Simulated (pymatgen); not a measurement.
# Reading strain from powder lines: SiAs₂

SiAs₂ in the orthorhombic space group Pbam, a = 10.480 Å, b = 15.481 Å and c = 3.655 Å (computed by DFT). Kinematic patterns for Mo Kα radiation (0.7107 Å), computed for this cell and for copies with all axes scaled by −2.0 % and +2.0 %.

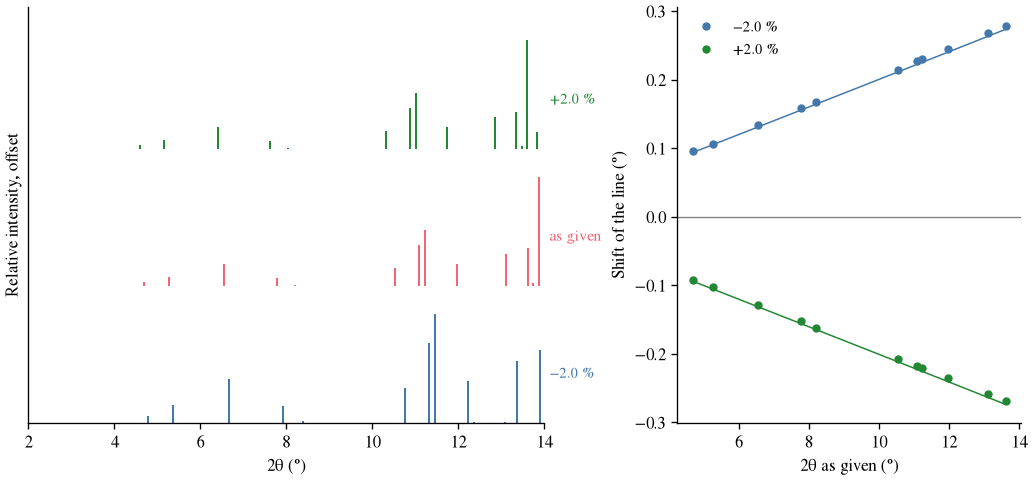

When every axis shrinks by 2.0 %, (110) at 4.69° moves by 0.10° and (201) at 13.62° by 0.28°. Differentiating Bragg's law gives Δ(2θ) = −2 tan θ · Δd/d (the curves on the right), so the same strain shifts lines at high angles most. That's why lattice constants are best taken from them. The run says nothing on whether this crystal structure is the stable one.

Wall times of the underlying runs (pymatgen, X-ray powder pattern, SiAs2): 3 runs, 1.1 to 1.2 s each, on 1 thread of AMD EPYC 9R45 (Zen 5), shared host.
